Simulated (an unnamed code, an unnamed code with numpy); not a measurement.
## BN: gap shift against temperature, fitted and tested on a withheld row

System: BN, 1 B and 1 N in the cell, space group F-43m. Cell as run: a = 2.564, b = 2.564, c = 2.564 Å, angles 60.0, 60.0, 60.0°, 2 atoms. From the study “Electron–phonon renormalisation of the gap of BN”.

Method: DFT LDA, scalar-relativistic, plane waves, PAW (unnamed code). Settings shared by all rows: cutoff 420 eV. The cell is held at the given size, where this functional leaves a pressure of -14.2 GPa; gaps, masses and elastic constants belong to that cell. Without spin–orbit coupling the valence top is threefold; the coupling would split off one band and change the heavy-hole masses.

Zone-centre optical modes alone, quadratic order.

Computed values, one withheld:

```csv
temperature (K),gap shift (meV)
0,-30.0
100,-30.0
200,-30.1
300,?
400,-31.6
600,-35.7
800,-41.5
```

Q: Choose a law, fit it, and give the withheld gap shift (temperature = 300 K).

**Law.** Each mode shifts a level in proportion to n + 1/2, with n its Bose–Einstein occupation. With one effective oscillator the shift is a straight line in n = 1/(exp(Θ/T) − 1); trying Θ in steps of 10 K on the rows given, the residuals are least at Θ = 1480 K. In symbols, ΔE = c0 + c1 n, with gap shift in meV.

**Fit.** Least squares on 6 rows: the means are 0.0508783 for n and -33.15 for the value; the sums about the means are Sxx = 0.0285201 and Sxy = -1.75318. So c1 = Sxy/Sxx = -61.472 and c0 = -33.15 − c1 × 0.0508783 = -30.022.

```csv
temperature (K),n,computed,fit,computed − fit
0,0,-30.0,-30.02,0.02
100,3.736e-7,-30.0,-30.02,0.02
200,6.116e-4,-30.1,-30.06,-0.04
400,0.02535,-31.6,-31.58,-0.02
600,0.092738,-35.7,-35.72,0.02
800,0.18657,-41.5,-41.49,-0.01
```

With one oscillator the zero-point shift would be half of c1, -30.7 meV; the intercept gives -30 meV.

**Prediction.** At temperature = 300 K, n = 0.0072547, so the law predicts -30.47 meV. The computed value is -30.5 meV, within one unit of its last digit of the prediction. The row lies between fitted rows, so this is an interpolation. The miss is of the size of the rounding of the printed values.

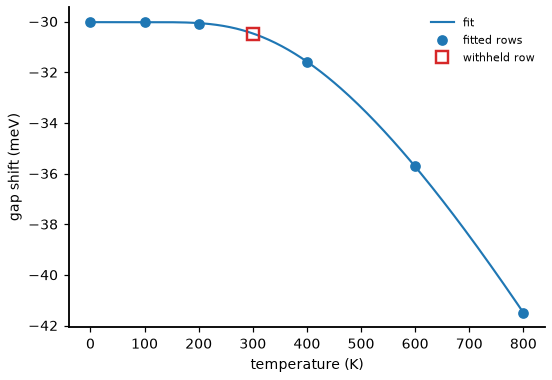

The rows, the fitted law and the withheld row.

Measured cost of this study's runs, whether or not they are used above (unnamed code, LDA, BN, 2 atoms, cutoff 420 eV), all on 8 threads of Intel Xeon at 2.70GHz, shared host:

| run | k-mesh | dense mesh | runs | wall time |
| --- | --- | --- | --- | --- |
| SCF | 8×8×8 | – | 1 | 0.43 s |
| SCF | 12×12×12 | – | 1 | 0.49 s |
| SCF, dense-mesh levels and bands, from a saved state | 12×12×12 | 24×24×24 | 1 | 1.1 s |
| SCF and states at listed k-points, from a saved state | 12×12×12 | – | 2 | 0.65 to 0.8 s each |
| DFPT phonons | 12×12×12 | – | 1 | 4.4 s |
| SCF and states at listed k-points | 12×12×12 | – | 2 | 2.6 s each |

Each time is that of one step. Some steps read the files of earlier runs, which need not all be listed here.

[Launcher and loader lines and one remark on files are left out of these logs.]

[Logs are printed without paths, hosts, clocks, repeated set-up lines and the standing remarks that a program may print on its own settings, such as how far it seeks lower states.]

[Hosts, paths, dates, database ids (printed as entryN), source tags and the programs' standing remarks are cut or masked in the printed files.]
